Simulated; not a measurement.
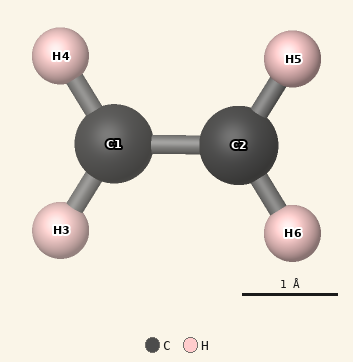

Figure 1. The structure as given in the input (ball-and-stick view, seen on its broad side; atoms are numbered from 1 in the order of the input).

C₂H₄: geometry relaxation

- system: C₂H₄
- method: RKS PBE0-D4/def2-TZVP

Figures and captions count atoms from 1; the log counts them from 0 in places.

Input:
```yaml
crystal:
  periodic: [false, false, false]
  atoms:
    - {symbol: C, position_ang: [0.452459, 0.778458, 1.764105]}
    - {symbol: C, position_ang: [0.166094, -0.491095, 2.003148]}
    - {symbol: H, position_ang: [-0.032225, 1.582878, 2.306884]}
    - {symbol: H, position_ang: [1.180685, 1.068393, 1.014277]}
    - {symbol: H, position_ang: [0.648746, -1.297147, 1.460754]}
    - {symbol: H, position_ang: [-0.564593, -0.779042, 2.751286]}
basis:
  gaussian: {orbitals: def2-TZVP}
hamiltonian: {xc: pbe0, dispersion: d4}
relax: {f_tol: 0.005, max_steps: 200}
```

Command:
```bash
dft run in.yaml --threads 4 --pin off --events-out ev --progress --plain --max-ram 9574MiB
```

Log:
```
Functional definition: PBE0
  name "PBE0"
  cite "Adamo & Barone, J. Chem. Phys. 110, 6158 (1999) doi:10.1063/1.478522"
  cite "Perdew, Burke & Ernzerhof, Phys. Rev. Lett. 77, 3865 (1996) doi:10.1103/PhysRevLett.77.3865"
  parent pbe
  parameter a = 0.25
  parameter kappa = 0.804
  parameter beta = 0.06672455060314922
  exchange = (1 - a)*pbe_x(kappa = kappa, mu = beta*pi^2/3) + a*exact_x
  correlation = pbe_c(beta = beta)
536 factors; their error is unknown
mean field evaluation 1: about -2131.5801 eV, gradient 4.5e1 eV
mean field evaluation 2: about -2130.8817 eV, gradient 4.7e1 eV
mean field evaluation 4: about -2136.4322 eV, gradient 2.5e-1 eV
mean field evaluation 8: about -2136.4264 eV, gradient 5.1e-3 eV
mean field -2136.42644194 eV, -78.5122236194 hartree, gradient 1.9e-5 eV, S^2 0.000000; 0 other end points of the search recorded, 0 dependent functions left out
the calculation of the forces begins
reference -2136.42646325 eV, -78.5122244025 hartree; 8, 8 occupied and 78, 78 virtual orbitals, 536 factors
relax step   1: F+E_penalty+E_count = -2136.46862593 eV  Δ(F+E_penalty+E_count) = +0.000e0 eV  max|allowed force component| = 1.371e-2 eV/Å  Δτ_max = 0.0000 Å  (24 SCF iters, accepted)
these checks for a lower state are left out or cut short: starts, cluster_reference, orbital_swaps, neighbouring_geometries, increment
536 factors; their error is unknown
mean field evaluation 16: about -2136.4322 eV, gradient 2.6e-4 eV
mean field -2136.42639501 eV, -78.5122218949 hartree, gradient 9.6e-6 eV, S^2 0.000000; 0 other end points of the search recorded, 0 dependent functions left out
the calculation of the forces begins
reference -2136.42641632 eV, -78.5122226780 hartree; 8, 8 occupied and 78, 78 virtual orbitals, 536 factors
relax step   2: F+E_penalty+E_count = -2136.46857981 eV  Δ(F+E_penalty+E_count) = +4.612e-5 eV  max|allowed force component| = 2.164e-2 eV/Å  Δτ_max = 0.0035 Å  (28 SCF iters, rejected (line search))
these checks for a lower state are left out or cut short: starts, cluster_reference, orbital_swaps, neighbouring_geometries, increment
536 factors; their error is unknown
mean field -2136.42646808 eV, -78.5122245799 hartree, gradient 7.0e-6 eV, S^2 0.000000; 0 other end points of the search recorded, 0 dependent functions left out
the calculation of the forces begins
reference -2136.42648938 eV, -78.5122253629 hartree; 8, 8 occupied and 78, 78 virtual orbitals, 536 factors
relax step   3: F+E_penalty+E_count = -2136.46865296 eV  Δ(F+E_penalty+E_count) = -2.704e-5 eV  max|allowed force component| = 1.626e-3 eV/Å  Δτ_max = 0.0018 Å  (28 SCF iters, accepted)
536 factors; their error is unknown
mean field evaluation 32: about -2136.4265 eV, gradient 1.4e-4 eV
```

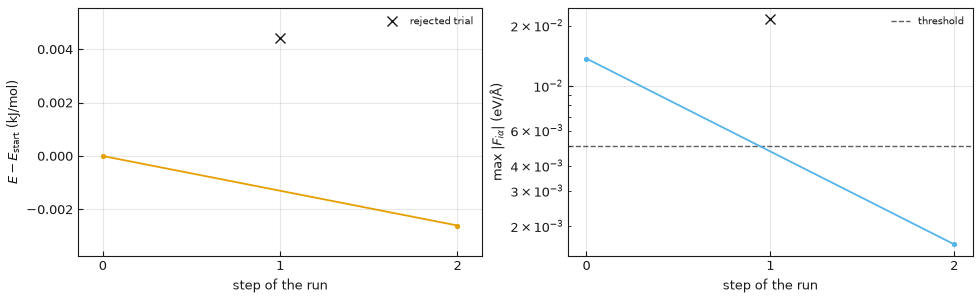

Figure 2. Progress of the relaxation, step by step (the first geometry is step 0 here and step 1 in the log). Over 2 geometry steps the energy falls by next to nothing (0.0 kJ/mol). Largest force component: 0.014 eV/Å at the start, 0.0016 eV/Å at the end. The line search rejected the trial step at point 1 (counted from 0) and went back. No atom moves by more than 0.005 Å after the best rigid fit.

```
mean field -2136.42646808 eV, -78.5122245799 hartree, gradient 1.1e-5 eV, S^2 0.000000; 1 other end points of the search recorded, 0 dependent functions left out
the calculation of the forces begins
reference -2136.42648938 eV, -78.5122253629 hartree; 8, 8 occupied and 78, 78 virtual orbitals, 536 factors
Total energy: -2136.46867427 eV, -78.5137756290 hartree
Atom 0 at     0.451541     0.778441     1.763819 Å, force    -0.001565    -0.001627     0.000490 eV/Å
Atom 1 at     0.165680    -0.490989     2.002972 Å, force     0.000477     0.001454    -0.000704 eV/Å
Atom 2 at    -0.032320     1.583095     2.306920 Å, force    -0.000078     0.000448     0.000332 eV/Å
Atom 3 at     1.181201     1.066816     1.014836 Å, force     0.000783    -0.000980    -0.000208 eV/Å
Atom 4 at     0.649266    -1.295922     1.460025 Å, force     0.000594     0.000591    -0.000577 eV/Å
Atom 5 at    -0.564202    -0.778996     2.751882 Å, force    -0.000210     0.000114     0.000667 eV/Å
Dipole moment:    -0.000039     0.000003    -0.000026 e Å
```

Trajectory as extended XYZ (Å, eV, eV/Å), 3 frames, from step=1 to step=3:
```
6
Properties=species:S:1:pos:R:3:forces:R:3 step=1 energy=-2136.46863
C     0.4525    0.7785    1.7641   -0.0137  -0.0080  -0.0013
C     0.1661   -0.4911    2.0031    0.0042   0.0048  -0.0072
H    -0.0322    1.5829    2.3069    0.0007  -0.0008   0.0026
H     1.1807    1.0684    1.0143    0.0051  -0.0091   0.0033
H     0.6487   -1.2971    1.4608    0.0026   0.0087  -0.0021
H    -0.5646   -0.7790    2.7513    0.0012   0.0044   0.0048
6
Properties=species:S:1:pos:R:3:forces:R:3 step=2 energy=-2136.46858 accepted=F
C     0.4498    0.7785    1.7618    0.0184   0.0029   0.0216
C     0.1647   -0.4909    2.0018    0.0068  -0.0050   0.0059
H    -0.0321    1.5828    2.3072   -0.0057  -0.0001  -0.0060
H     1.1827    1.0675    1.0163   -0.0111  -0.0040  -0.0111
H     0.6490   -1.2965    1.4603   -0.0008   0.0041  -0.0036
H    -0.5629   -0.7789    2.7531   -0.0077   0.0022  -0.0069
6
Properties=species:S:1:pos:R:3:forces:R:3 step=3 energy=-2136.46865
C     0.4515    0.7784    1.7638   -0.0016  -0.0016   0.0005
C     0.1657   -0.4910    2.0030    0.0005   0.0015  -0.0007
H    -0.0323    1.5831    2.3069   -0.0001   0.0004   0.0003
H     1.1812    1.0668    1.0148    0.0008  -0.0010  -0.0002
H     0.6493   -1.2959    1.4600    0.0006   0.0006  -0.0006
H    -0.5642   -0.7790    2.7519   -0.0002   0.0001   0.0007
```

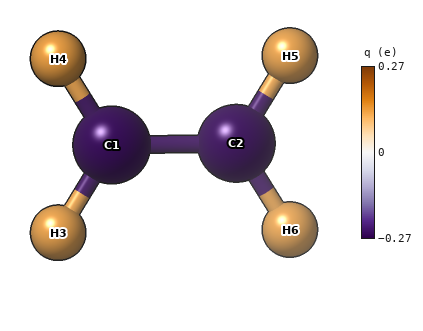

Figure 3. Mulliken charges, as the colour of each atom (ball-and-stick view, seen on its broad side; atoms are numbered from 1 in the order of the input; Mulliken charges depend strongly on the basis). By element: C −0.25 and H +0.13 e.

Summary:

```tsv
quantity	value
outcome	converged
total energy	−2136.4687 eV
mean-field energy	−2136.4265 eV
dispersion energy	−0.0422 eV
SCF solution under orbital rotations	stable
largest force (length of the vector) at the end	0.002 eV/Å
dipole moment	0.00 D
hardware	4 threads of Arm Neoverse V1, 23 GiB of memory available, shared host
wall time	1.6 s (CPU time 5.2 s)
peak memory	0.51 GiB
```
